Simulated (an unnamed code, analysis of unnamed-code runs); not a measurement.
# The substitutional impurity Ca_B in BN (F-43m) at charge −1, part 2 of 2

Wanted: the geometry of Ca_B at charge −1 in BN (F-43m), and the states that it brings. We take a cell of 64 host atoms with 1 B taken out and 1 Ca put in.

unnamed code; plane-wave PAW DFT, r2SCAN; relaxation and single points of a defect supercell at fixed charge in a uniform background.

So far: The structure; Geometry, r2SCAN.

## 2. Geometry, r2SCAN (continued)

Level of this step: plane-wave PAW DFT, r2SCAN; relaxation of all atoms of a defect supercell at fixed charge in a uniform background (unnamed code).

Step by step:

| step | energy less that of the first step (eV) | largest force component (eV/Å) |
| --- | --- | --- |
| 1 | 0.0000 | 17.8793 |
| 2 | -14.6903 | 8.6639 |
| 3 | -19.9051 | 1.5138 |
| 4 | -20.1323 | 0.0698 |
| 5 | -20.1336 | 0.0028 |
| 6 | -20.1336 | 0.0028 |

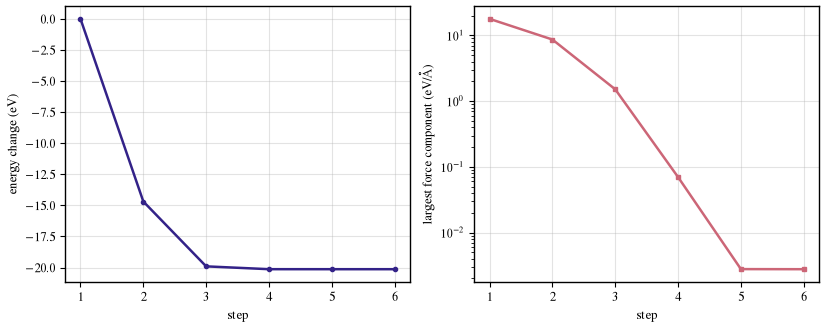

Energy and largest force along the relaxation.

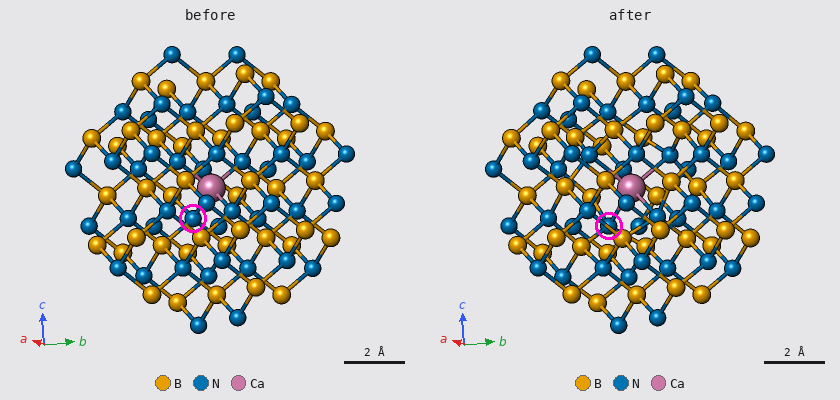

Before and after: the atoms that start within 5 Å of the centre. N8, which moves most, is ringed if it is among them.

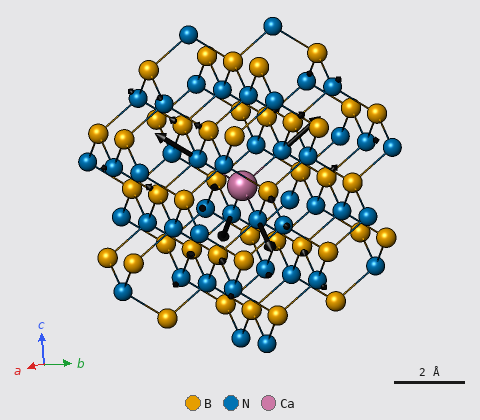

Displacements in the relaxation from the typed sites near the centre, exaggerated, the mean shift taken out; the longest in the cell stands for 0.38 Å.

The atoms that moved most (Å, from the sites as typed, ahead of the random displacement, the mean shift of all atoms taken out):

| atom | dx | dy | dz | length |
| --- | --- | --- | --- | --- |
| N8 | -0.220 | -0.221 | 0.220 | 0.382 |
| N46 | 0.220 | 0.220 | 0.220 | 0.382 |
| N31 | -0.220 | 0.220 | -0.220 | 0.382 |
| N53 | 0.220 | -0.220 | -0.220 | 0.381 |
| B12 | -0.038 | -0.050 | 0.038 | 0.073 |
| B19 | -0.038 | -0.038 | 0.050 | 0.073 |
| B34 | -0.050 | -0.038 | 0.038 | 0.073 |
| B44 | 0.038 | 0.050 | 0.038 | 0.073 |

The largest force component ends at 0.0028 eV/Å, within the tolerance of 0.01 eV/Å. The energy fell by 20.13 eV, counted from the randomly displaced start.

Neighbours of Ca57 at the end:

| atom | distance (Å) |
| --- | --- |
| N8 | 1.945 |
| N46 | 1.945 |
| N31 | 1.945 |
| N53 | 1.945 |
| B12 | 2.606 |
| B42 | 2.606 |
| B27 | 2.606 |
| B34 | 2.606 |
| B19 | 2.606 |
| B44 | 2.606 |
| B28 | 2.606 |
| B51 | 2.607 |
| B50 | 2.607 |
| B59 | 2.607 |
| B58 | 2.607 |
| B60 | 2.607 |

## 3. Levels and charges at this geometry

The relaxed structure is kept and the sampling changed to a 2×2×2 shifted mesh. This run also reports how far each state near the gap is spread.

The sampling is now a 2×2×2 shifted mesh.

The input, qm1.point/input.yaml:

```yaml
crystal:
  checkpoint: "../qm1.relax_smeared.run"
  host: checkpoint
total_charge: -1
basis:
  ecutwfc: 500
  xc_grid: 2
hamiltonian:
  xc: r2scan
kpoints:
  mp_grid: { grid: [2, 2, 2], shift: [0.5, 0.5, 0.5] }
scf:
  occupations: { method: fermi_dirac, width: 0.01 }
  max_iter: 100
output:
  forces: true
  eigenvalues: true
  charged_corrections:
    epsilon: 4.61
    static_epsilon: 6.79
    defect_position: [0.5, 0.5, 0.5]
  eigenstates: { localisation: true }
  populations: true
  band_densities: [{ bands: [v1, v1] }, { bands: [c1, c1] }]
  write_density: true
  write_potential: true
  volumetric_format: npy
  elf: true
checkpoint:
  read: "../qm1.relax_smeared.run"
  write: "../qm1.point.run"
  compress: false
  write_wavefunctions: false
  write_every: 100000
```

Run with:

```console
dft run input.yaml --threads 4 --pin off --max-ram 8478MiB --backend cpu --events-out ev --progress --plain --runs-dir out
```

Numbers of over 12 decimals in the logs are rounded to 6 here.

What it wrote:

```text
[...]
Warning: the atoms were moved onto the symmetric positions of the space group found under crystal.symmetry.tolerance 1.0e-5 (fractional; [...]
Warning: checkpoint.read: the run can stay near the saved state's solution: 34 site(s) moved relative to the saved geometry (max |Δs| = 2.127e-6 fractional); [...]
crystal.checkpoint: the structure is that of <dir>, a `relax` run, at its step 6: its result, under r2scan at a charge of -1 e; 64 atoms read, 0 with a starting moment; crystal.structure_sha256 for this input is
[...]
Crystal: 64 atoms, lattice volume = 376.283 Å³
Basis set: ecut = 500 eV, 9627 PW (Γ), exchange–correlation on 108×108×108 points (8 copies of the dense FFT grid, shifted against one another)
Bands: 196, of which v1, the nominal top of the filled ones, is band 132 counted from 1 (131 counted from 0)
Symmetry: 2 space group operations
[...]
k-points: 3 of 8 (time reversal used)
[...]
SCF iter   6: F=-19049.253318 eV  HF=-19049.253318 eV  |F-HF|=6.33e-9  |Δ(HF+E_count)|=   1.36e-8  Δρ=2.67e-6  dr2=2.06e-8  dr2_τ=4.57e-9  ethr=3.79e-11  ⟨swp⟩=21.7  Hψ=3727  notcnv=0
SCF 1 converged in 6 iterations: F = -19049.253318 eV  dr2 = 2.06e-8
[...]
SCF converged after 6 iterations
Free energy (F): -19049.253318 eV
[...]
Internal energy: -19049.253318 eV  (E = F + TS)
E sigma→0 (E₀):  -19049.253318 eV
Fermi energy:    14.893142 eV
[...]
--- Forces (eV/Å), atoms counted from 1 ---
  atom   1  B      0.00018019     0.00002177    -0.00018019
  atom   2  B      0.01677031     0.02331120    -0.02345653
  [... 5 atoms left out ...]
  atom   8  N      0.00154584     0.00274386    -0.00154584
  [... 3 atoms left out ...]
  atom  12  B     -0.04310460    -0.06528289     0.04310460
  [... 6 atoms left out ...]
  atom  19  B     -0.04318321    -0.04314767     0.06526494
  [... 8 atoms left out ...]
  atom  28  B     -0.04283403     0.06516879    -0.04292331
  [... 2 atoms left out ...]
  atom  31  N      0.00111916    -0.00174295     0.00212931
  [... 2 atoms left out ...]
  atom  34  B     -0.06526494    -0.04314767     0.04318321
  [... 11 atoms left out ...]
  atom  46  N     -0.00212931    -0.00174295    -0.00111916
  [... 3 atoms left out ...]
  atom  50  B      0.06508679    -0.04320449    -0.04297828
  [... 2 atoms left out ...]
  atom  53  N     -0.00122733     0.00153852     0.00122733
  [... 3 atoms left out ...]
  atom  57  Ca     0.00109294    -0.00007555    -0.00109294
  [... 7 atoms left out ...]
  max |Σ_I F_I| component: 2.94e-3 eV/Å
--- Charged-cell corrections in eV (Makov–Payne, q = -1.000 e, ε = 4.610 of the electrons, 6.790 with the ions) ---
[...]
E_corr1          = +0.613792  (monopole, q²α_M/2εL)
  F Makov-Payne    = n/a  (the rows are of the electrons' constant alone; dft place-levels tells what screens the charge)
[...]
--- Band table (eV) ---
[...]
[... further k-points left out ...]
--- Löwdin populations: 64 sites ---
  site symbol       q [e]
     0      B      2.6493
     1      B      2.6506
  [... 5 atoms left out ...]
     7      N      5.5900
  [... 3 atoms left out ...]
    11      B      2.6931
  [... 6 atoms left out ...]
    18      B      2.6930
  [... 8 atoms left out ...]
    27      B      2.6930
  [... 2 atoms left out ...]
    30      N      5.5900
  [... 2 atoms left out ...]
    33      B      2.6930
  [... 11 atoms left out ...]
    45      N      5.5900
  [... 3 atoms left out ...]
    49      B      2.6930
  [... 2 atoms left out ...]
    52      N      5.5900
  [... 3 atoms left out ...]
    56     Ca      8.0980
  [... 7 atoms left out ...]
  spilling = 0.005305 (of n_electrons = 264.000000)
--- Band densities, each state counted as filled ---
  window                                       electrons  max residual (eV)  cut levels
  bands: [v1, v1]                               2.000000             3.5e-9           2
  bands: [c1, c1]                               2.000000             2.0e-4           3
```

Wall time 32 s (4 threads of Arm Neoverse V2, shared host); peak memory 1.7 GiB; 2 min of CPU time.

Reading the cycles: dr2 is the Hartree energy of the density residual (eV), the measure of convergence; HF is the Harris–Foulkes estimate of the energy, which meets the free energy F at convergence.

Under r2SCAN at a 2×2×2 shifted mesh the largest force component on this structure is 0.07 eV/Å.

States next to the filling edge at the first k-point, on the run's own zero (eigenstates.tsv). The participation number counts the atoms that a state is spread over, of 64; bands count from 0.

| spin | band | energy (eV) | occupation | participation | largest share on | share |
| --- | --- | --- | --- | --- | --- | --- |
| both | 126 | 10.897 | 2.00 | 44.6 | N14 | 0.04 |
| both | 127 | 10.897 | 2.00 | 44.6 | N61 | 0.05 |
| both | 128 | 11.503 | 2.00 | 8.6 | N31 | 0.19 |
| both | 129 | 12.085 | 2.00 | 3.7 | N8 | 0.50 |
| both | 130 | 12.272 | 2.00 | 7.2 | N53 | 0.33 |
| both | 131 | 12.272 | 2.00 | 7.2 | N31 | 0.25 |
| both | 132 | 17.514 | 0.00 | 57.8 | Ca57 | 0.04 |
| both | 133 | 17.514 | 0.00 | 57.8 | Ca57 | 0.04 |
| both | 134 | 17.605 | 0.00 | 58.7 | Ca57 | 0.04 |
| both | 135 | 18.825 | 0.00 | 45.6 | Ca57 | 0.08 |
| both | 136 | 18.900 | 0.00 | 54.0 | Ca57 | 0.04 |

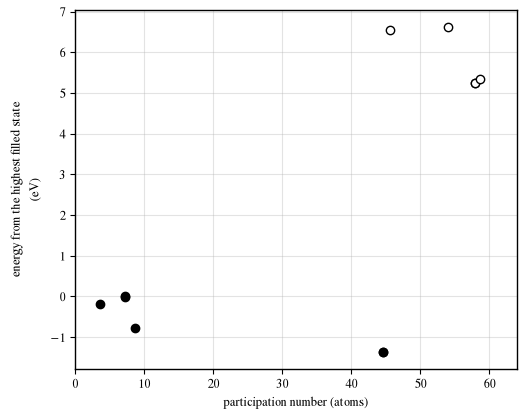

States next to the filling edge at the first k-point: energy against spread. Filled marks are occupied, open marks empty.

Under r2SCAN at the first k-point of a 2×2×2 shifted mesh, the highest filled state is spread over 7 of 64 atoms, and the lowest empty one, 5.24 eV above it, is spread over 58 of 64 atoms.

Löwdin populations of the atoms near the centre, and their excess over far atoms of the same element, which can also hold differences between inequivalent host sites (the log counts sites from 0):

| atom | distance from the centre (Å) | electrons | excess |
| --- | --- | --- | --- |
| Ca57 | 0.01 | 8.098 | - |
| N8 | 1.93 | 5.590 | 0.265 |
| N31 | 1.95 | 5.590 | 0.265 |
| N53 | 1.95 | 5.590 | 0.265 |
| N46 | 1.95 | 5.590 | 0.265 |
| B19 | 2.60 | 2.693 | 0.036 |
| B12 | 2.60 | 2.693 | 0.036 |
| B34 | 2.60 | 2.693 | 0.036 |

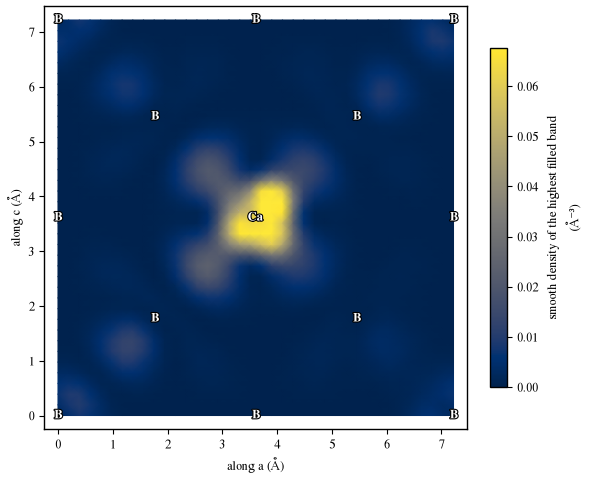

Smooth density of the highest filled band in the ac plane at fractional y = 0.500, through the centre, with atoms of B and Ca within 0.45 Å of it.

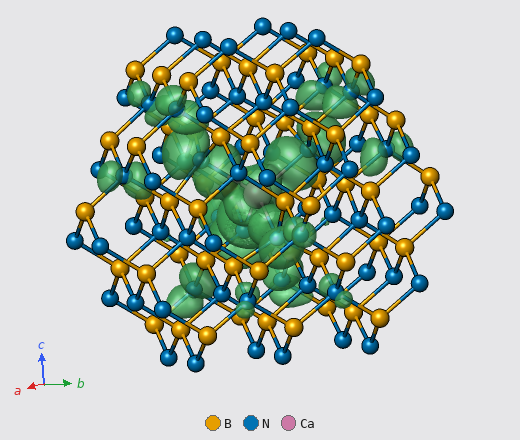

Surface of smooth density of the highest filled band = 0.015 Å⁻³, which holds about 70 % of the integral of its size. Atoms within 5.5 Å of the centre are drawn.

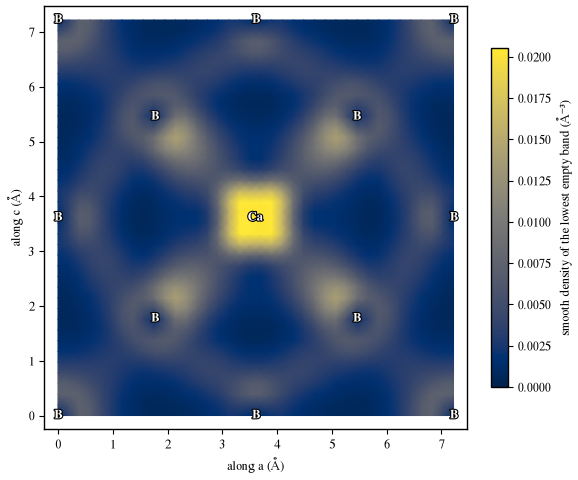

Smooth density of the lowest empty band in the ac plane at fractional y = 0.500, through the centre, with atoms of B and Ca within 0.45 Å of it.

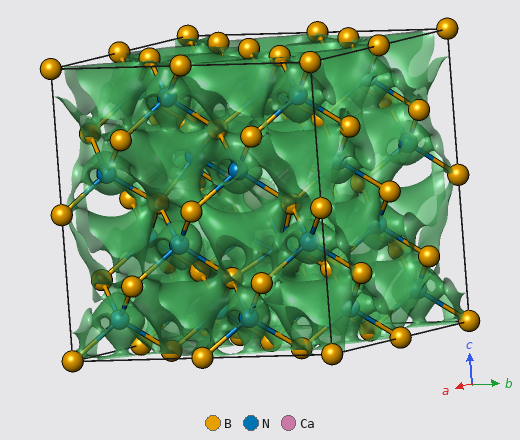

Surface of smooth density of the lowest empty band = 0.0053 Å⁻³, which holds about 70 % of the integral of its size. Bonds to atoms that aren't drawn are left out.

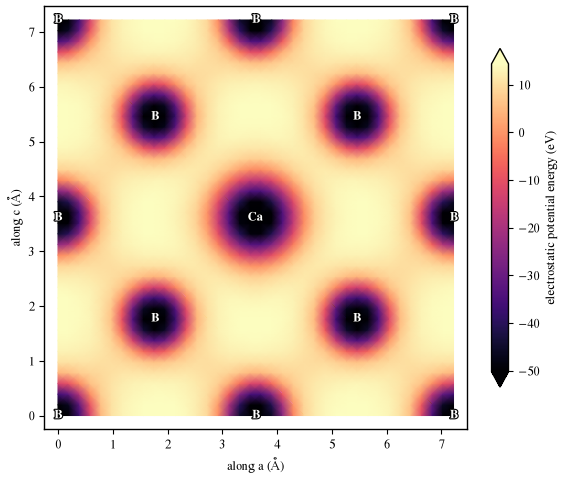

Electrostatic potential energy in the ac plane at fractional y = 0.500, through the centre, with atoms of B and Ca within 0.45 Å of it. With pseudopotentials it is smooth inside the atoms' cores, unlike the true potential.

From the caveats of place-levels on the r2SCAN run of this state at a 2×2×2 shifted mesh, each cut to its opening words:

- charge −1: it parts from the run at its places by a charge that spreads by about 1.7 Å along one vector (1.3 Å or more is wide), by its potential at epsilon 4.61, taken [...]
- charge −1: its alignment with the host at atomic sites is doubtful: the mean over the far sites moves by -0.1554 eV from their farther parts to their nearer, more than [...]

## 4. What came out

```yaml
charge: −1
total_moment: none, the run has no spin polarisation
energy_gained_in_the_first_finished_relaxation_of_this_state_as_set_up: 20.13 eV, from the randomly displaced start
largest_displacement_from_the_ideal_sites: 0.38 Å
neighbours_of_ca57: N 1.94, N 1.94, N 1.94, N 1.94, B 2.61, B 2.61, B 2.61, B 2.61, B 2.61, B 2.61, B 2.61, B 2.61, B 2.61, B 2.61 Å
move_of_ca57_off_its_site: 0.00 Å
highest_filled_state_at_the_first_k_point: spread over 7 of 64 atoms
lowest_empty_state_at_the_first_k_point: 5.24 eV above it, spread over 58 of 64 atoms
```

What this shows: At charge −1 the cell relaxes by 20.13 eV from its start (a figure that depends in part on that start) in its first finished relaxation; after the last one (r2SCAN) atoms stand up to 0.38 Å from the ideal sites; at the first k-point the highest filled state is spread over 7 of 64 atoms and the lowest empty one lies 5.24 eV above it. place-levels (r2SCAN) holds charge −1 at 0 μB, and puts (0/−1) at 1.17 eV above the valence top, with a gap of 5.00 eV. The energy fell by 20.134 eV from the randomly displaced start; against the sites as typed, N8 ends farthest off, by 0.38 Å, once the mean shift is taken out. Against a neutral run at the same places, place-levels reads the difference in charge as wide (1.69 Å where it is widest against the cell, wide from 1.25 Å); the carrier so read can be that of either run. Limits: the images are only 7.2 Å apart; r2SCAN makes the gap too small and tends to spread out bound carriers.

[Logs are printed without paths, hosts, clocks, repeated set-up lines and the standing remarks that a program may print on its own settings, such as how far it seeks lower states.]

[Hosts, paths, dates, database ids (printed as entryN), source tags and the programs' standing remarks are cut or masked in the printed files.]

[A defect's name tells the site on which it was built; relaxed atoms can leave that site.]

[For some hosts the program warned that the k-mesh of the response run may be too coarse for force constants and the static dielectric constant; such warnings are not shown here.]
